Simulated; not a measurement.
# CH₇FSiSn: single points with varied inputs

How do the results and run time of CH₇FSiSn respond when the settings are drawn wide?

Computed with an electronic-structure code, Gaussian basis. Level: the settings change from run to run.

## Step 1: The molecule

An earlier PBE0-D4 in a triple-zeta def2 set relaxation fixed the geometry. Sn takes a core potential in def2 sets; no spin-orbit term is included.

SMILES `[CH3][SnH]([F])[SiH3]`, 11 atoms, charge 0, spin multiplicity 1.

Atoms are counted from 1 here; the program's logs count them from 0.

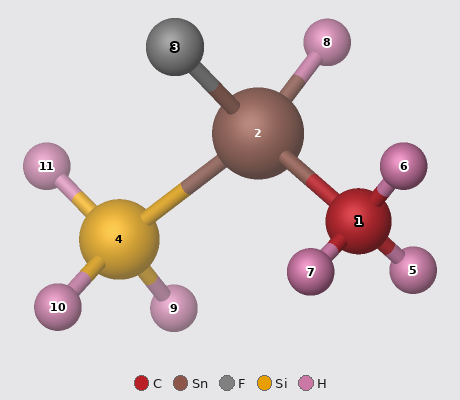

The structure; carbon red, tin brown, fluorine grey, silicon amber, hydrogen pink; atoms are numbered from 1 in the order of the file.

## Step 2: RPA/def2-TZVP

This run has a grid of angular degree 23, relativity set to none.

in.yaml reads:

```yaml
crystal:
  periodic: [false, false, false]
  atoms:
    - {symbol: C, position_ang: [-0.041572, 1.774917, 0.901423]}
    - {symbol: Sn, position_ang: [0.242271, -0.331189, 0.739573]}
    - {symbol: F, position_ang: [2.164725, -0.538692, 0.886532]}
    - {symbol: Si, position_ang: [-0.331791, -1.399563, -1.523094]}
    - {symbol: H, position_ang: [-1.105328, 2.016206, 0.891703]}
    - {symbol: H, position_ang: [0.396844, 2.120064, 1.837837]}
    - {symbol: H, position_ang: [0.448793, 2.275509, 0.067084]}
    - {symbol: H, position_ang: [-0.356933, -1.168085, 2.108345]}
    - {symbol: H, position_ang: [-1.801188, -1.322587, -1.742707]}
    - {symbol: H, position_ang: [0.359489, -0.660714, -2.610539]}
    - {symbol: H, position_ang: [0.090090, -2.822966, -1.535456]}
basis:
  gaussian: {orbitals: def2-TZVP, final_grid: {core_spheres: 8, valence_spheres: 7, degree: 23}}
hamiltonian: {xc: {name: r2SCAN}, pseudopotentials: {relativity: none}}
correlation: {method: rpa}
```

Command:

```sh
> dft run in.yaml --threads 4 --pin off --events-out ev --progress --plain --max-ram 10444MiB
```

The log of the run:

```text
Functional definition: r2SCAN
  name "r2SCAN"
  cite "Furness, Kaplan, Ning, Perdew & Sun, J. Phys. Chem. Lett. 11, 8208 (2020) doi:10.1021/acs.jpclett.0c02405"
  cite "Furness, Kaplan, Ning, Perdew & Sun, J. Phys. Chem. Lett. 11, 9248 (2020) doi:10.1021/acs.jpclett.0c03077"
  parent r2scan
  parameter k0 = 0.174
  parameter k1 = 0.065
  parameter a1 = 4.9479
  exchange = r2scan_x(k0 = k0, k1 = k1, a1 = a1)
  correlation = r2scan_c
1443 factors; integrals over basis functions are off by at most 1.3e-3 eV
mean field evaluation 1: about -17569.5882 eV, gradient 7.0e1 eV
mean field evaluation 2: about -17569.5743 eV, gradient 7.0e1 eV
mean field evaluation 4: about -17578.0514 eV, gradient 2.8e1 eV
mean field evaluation 8: about -17579.4605 eV, gradient 6.9e-1 eV
mean field evaluation 16: about -17579.4608 eV, gradient 1.2e-4 eV
mean field -17579.46082104 eV, -646.0332693868 hartree, gradient 7.5e-6 eV, S^2 0.000000; 0 other end points of the search recorded, 0 dependent functions left out
11 core orbitals not correlated: weight in the atoms' cores, before any rotation towards them, 1.000 or more for the frozen orbitals, at most 0.000 for the correlated occupied ones
reference -17516.50614421 eV, -643.7197276852 hartree; 18, 18 occupied and 162, 162 virtual orbitals, 1443 factors
Total energy: -17552.65757890 eV, -645.0482684059 hartree
```

It took 3.6 s on 4 threads of AMD EPYC 7B13, shared host.

## Step 3: PBE/def2-mTZVPP

Options: multiplicity 3, a grid of angular degree 11, D3(BJ) with three-body dispersion.

Edit in.yaml of step 2 so:

```diff
@@ -15,4 +15,4 @@
 basis:
-  gaussian: {orbitals: def2-TZVP, final_grid: {core_spheres: 8, valence_spheres: 7, degree: 23}}
-hamiltonian: {xc: {name: r2SCAN}, pseudopotentials: {relativity: none}}
-correlation: {method: rpa}
+  gaussian: {orbitals: def2-mTZVPP, final_grid: {core_spheres: 5, valence_spheres: 4, degree: 11}}
+magnetization: {spin_polarized: true, initial_magnetization: 2}
+hamiltonian: {xc: {name: PBE}, dispersion: d3bjatm}
```

The command is unchanged.

The log of the run:

```text
Functional definition: PBE
  name "PBE"
  cite "Perdew, Burke & Ernzerhof, Phys. Rev. Lett. 77, 3865 (1996) doi:10.1103/PhysRevLett.77.3865"
  parent pbe
  parameter kappa = 0.804
  parameter beta = 0.06672455060314922
  exchange = pbe_x(kappa = kappa, mu = beta*pi^2/3)
  correlation = pbe_c(beta = beta)
1363 factors; their error is unknown
mean field evaluation 1: about -17552.8514 eV, gradient 5.4e1 eV
mean field evaluation 2: about -17461.6290 eV, gradient 1.5e2 eV
mean field evaluation 4: about -17562.1158 eV, gradient 2.9e1 eV
mean field evaluation 8: about -17565.8173 eV, gradient 9.1e-1 eV
mean field evaluation 16: about -17565.7710 eV, gradient 1.3e-2 eV
mean field evaluation 32: about -17564.0569 eV, gradient 1.0e1 eV
mean field evaluation 64: about -17562.9083 eV, gradient 5.4e0 eV
mean field -17565.77101277 eV, -645.5301782122 hartree, gradient 1.8e-5 eV, S^2 2.002260; 8 other end points of the search recorded, 0 dependent functions left out
reference -17565.77108230 eV, -645.5301807674 hartree; 30, 28 occupied and 111, 113 virtual orbitals, 1363 factors
Total energy: -17565.98641801 eV, -645.5380942086 hartree
```

Wall time 4.8 s (4 threads of AMD EPYC 7B13, shared host).

⟨S²⟩ 2.002.

## Step 4: RPBE/def2-SVPD

Set apart from the defaults: charge +1, multiplicity 2, restricted open-shell orbitals, D4 dispersion, the search for lower states set to off.

Edit in.yaml of step 3 so:

```diff
@@ -15,4 +15,6 @@
 basis:
-  gaussian: {orbitals: def2-mTZVPP, final_grid: {core_spheres: 5, valence_spheres: 4, degree: 11}}
-magnetization: {spin_polarized: true, initial_magnetization: 2}
-hamiltonian: {xc: {name: PBE}, dispersion: d3bjatm}
+  gaussian: {orbitals: def2-SVPD}
+total_charge: 1
+magnetization: {spin_polarized: false, initial_magnetization: 1}
+hamiltonian: {xc: {name: RPBE}, dispersion: d4}
+scf: {lower_state_search: off}
```

Launched as before.

The log of the run:

```text
Functional definition: RPBE
  name "RPBE"
  cite "Hammer, Hansen & Nørskov, Phys. Rev. B 59, 7413 (1999) doi:10.1103/PhysRevB.59.7413"
  cite "Perdew, Burke & Ernzerhof, Phys. Rev. Lett. 77, 3865 (1996) doi:10.1103/PhysRevLett.77.3865"
  parameter kappa = 0.804
  parameter beta = 0.06672455060314922
  exchange = rpbe_x(kappa = kappa, mu = beta*pi^2/3)
  correlation = pbe_c(beta = beta)
these checks for a lower state are left out or cut short: stability, starts, cluster_reference, orbital_swaps, neighbouring_geometries, increment
1383 factors; their error is unknown
mean field evaluation 1: about -17543.8092 eV, gradient 9.5e1 eV
mean field evaluation 2: about -17251.2741 eV, gradient 2.5e2 eV
mean field evaluation 4: about -17561.2044 eV, gradient 2.4e1 eV
mean field evaluation 8: about -17563.5466 eV, gradient 4.5e0 eV
mean field evaluation 16: about -17563.6248 eV, gradient 8.8e-2 eV
mean field -17563.62481071 eV, -645.4513067411 hartree, gradient 5.0e-6 eV, S^2 0.750000; 0 other end points of the search recorded, 0 dependent functions left out
reference -17563.62486651 eV, -645.4513087916 hartree; 29, 28 occupied and 126, 127 virtual orbitals, 1383 factors
Total energy: -17564.21082167 eV, -645.4728422467 hartree
Checks for a lower state left out: stability, starts, cluster_reference, orbital_swaps, neighbouring_geometries, increment
```

Run time: 1.8 s. Hardware: 4 threads of AMD EPYC 7B13, shared host.

## Step 5: wB97/STO-3G

Options: charge -1, multiplicity 2, restricted open-shell orbitals.

Edit in.yaml of step 4 so:

```diff
@@ -15,6 +15,6 @@
 basis:
-  gaussian: {orbitals: def2-SVPD}
-total_charge: 1
+  gaussian: {orbitals: STO-3G}
+total_charge: -1
 magnetization: {spin_polarized: false, initial_magnetization: 1}
-hamiltonian: {xc: {name: RPBE}, dispersion: d4}
-scf: {lower_state_search: off}
+hamiltonian: {xc: {name: wB97}}
+output: {forces: true}
```

Launched as before.

The log of the run:

```text
Functional definition: wB97
  name "wB97"
  cite "Chai & Head-Gordon, J. Chem. Phys. 128, 084106 (2008) doi:10.1063/1.2834918"
  cite "Becke, J. Chem. Phys. 107, 8554 (1997) doi:10.1063/1.475007"
  parameter omega = 0.4/bohr
  parameter cx1 = 1.13116
  parameter cx2 = -2.74915
  parameter cx3 = 12.0900
  parameter cx4 = -5.71642
  parameter css1 = -2.55352
  parameter css2 = 11.8926
  parameter css3 = -26.9452
  parameter css4 = 17.0927
  parameter cos1 = 3.99051
  parameter cos2 = -17.0066
  parameter cos3 = 1.07292
  parameter cos4 = 8.88211
  # The coefficients of nought are those of the uniform gas.
  exchange = spin_sum(e_x_unif_sr(omega)*poly(b97_u_x, 1, cx1, cx2, cx3, cx4)) + exact_x_lr(omega)
  correlation = spin_sum(e_c_pw_same_spin*poly(b97_u_same, 1, css1, css2, css3, css4))
      + integral(e_c_pw_opposite_spin*poly(b97_u_opposite, 1, cos1, cos2, cos3, cos4))
698 factors; integrals over basis functions are off by at most 3.6e-5 eV
220 factors; integrals over basis functions are off by at most 4.0e-6 eV
mean field evaluation 1: about -173928.1980 eV, gradient 1.3e1 eV
mean field evaluation 2: about -173928.1285 eV, gradient 1.3e1 eV
mean field evaluation 4: about -173929.3470 eV, gradient 1.3e0 eV
mean field evaluation 8: about -173929.3659 eV, gradient 6.0e-2 eV
mean field evaluation 16: about -173929.3660 eV, gradient 2.4e-4 eV
mean field -173929.36604909 eV, -6391.7863087453 hartree, gradient 2.5e-5 eV, S^2 0.750000; 2 other end points of the search recorded, 0 dependent functions left out
the calculation of the forces begins
reference -173929.36604188 eV, -6391.7863084806 hartree; 44, 43 occupied and 9, 10 virtual orbitals, 698 factors
Total energy: -173929.36604188 eV, -6391.7863084806 hartree
Atom 0 at    -0.041572     1.774917     0.901423 Å, force     1.820451    -0.044268     1.009444 eV/Å
Atom 1 at     0.242271    -0.331189     0.739573 Å, force    -5.083418     0.213115     0.890478 eV/Å
Atom 2 at     2.164725    -0.538692     0.886532 Å, force     0.146843     0.027531    -0.196018 eV/Å
Atom 3 at    -0.331791    -1.399563    -1.523094 Å, force     2.180767    -0.842917    -0.367698 eV/Å
Atom 4 at    -1.105328     2.016206     0.891703 Å, force     0.020790     0.081219     0.010144 eV/Å
Atom 5 at     0.396844     2.120064     1.837837 Å, force    -0.090174     1.011083     0.166265 eV/Å
Atom 6 at     0.448793     2.275509     0.067084 Å, force    -0.036545     0.482269    -0.006852 eV/Å
Atom 7 at    -0.356933    -1.168085     2.108345 Å, force     1.695398     0.115198     0.477594 eV/Å
Atom 8 at    -1.801188    -1.322587    -1.742707 Å, force     1.051926    -0.253056    -0.224191 eV/Å
Atom 9 at     0.359489    -0.660714    -2.610539 Å, force    -0.908203    -0.862545    -0.446588 eV/Å
Atom 10 at     0.090090    -2.822966    -1.535456 Å, force    -0.797835     0.072370    -1.312580 eV/Å
Dipole moment:     0.191525     0.109630     0.224840 e Å
```

Wall time 3.7 s (4 threads of AMD EPYC 7B13, shared host).

Largest force 5.165 eV/Å.

## Step 6: BHLYP/def2-mTZVPP

This run has multiplicity 3, D4 dispersion.

Edit in.yaml of step 5 so:

```diff
@@ -15,6 +15,4 @@
 basis:
-  gaussian: {orbitals: STO-3G}
-total_charge: -1
-magnetization: {spin_polarized: false, initial_magnetization: 1}
-hamiltonian: {xc: {name: wB97}}
-output: {forces: true}
+  gaussian: {orbitals: def2-mTZVPP}
+magnetization: {spin_polarized: true, initial_magnetization: 2}
+hamiltonian: {xc: {name: BHLYP}, dispersion: d4}
```

The command is unchanged.

The log of the run:

```text
Functional definition: BHLYP
  name "BHLYP"
  cite "Becke, J. Chem. Phys. 98, 1372 (1993) doi:10.1063/1.464304"
  cite "Becke, Phys. Rev. A 38, 3098 (1988) doi:10.1103/PhysRevA.38.3098"
  cite "Lee, Yang & Parr, Phys. Rev. B 37, 785 (1988) doi:10.1103/PhysRevB.37.785"
  parameter a = 0.5
  exchange = (1 - a)*b88_x + a*exact_x
  correlation = lyp_c
1408 factors; integrals over basis functions are off by at most 1.3e-3 eV
mean field evaluation 1: about -17563.1759 eV, gradient 3.9e1 eV
mean field evaluation 2: about -17550.1425 eV, gradient 7.1e1 eV
mean field evaluation 4: about -17569.6782 eV, gradient 3.1e0 eV
mean field evaluation 8: about -17569.9324 eV, gradient 5.8e-1 eV
mean field evaluation 16: about -17570.0842 eV, gradient 1.2e-1 eV
mean field evaluation 32: about -17570.0867 eV, gradient 4.1e-4 eV
mean field evaluation 64: about -17570.0806 eV, gradient 4.8e-1 eV
mean field -17570.08670520 eV, -645.6887769835 hartree, gradient 1.6e-5 eV, S^2 2.006428; 6 other end points of the search recorded, 0 dependent functions left out
reference -17570.08692956 eV, -645.6887852287 hartree; 30, 28 occupied and 111, 113 virtual orbitals, 1408 factors
Total energy: -17570.39147236 eV, -645.6999769700 hartree
```

Run time: 8.5 s. Hardware: 4 threads of AMD EPYC 7B13, shared host.

⟨S²⟩ 2.006.

(Part 1 of 2 ends here.)
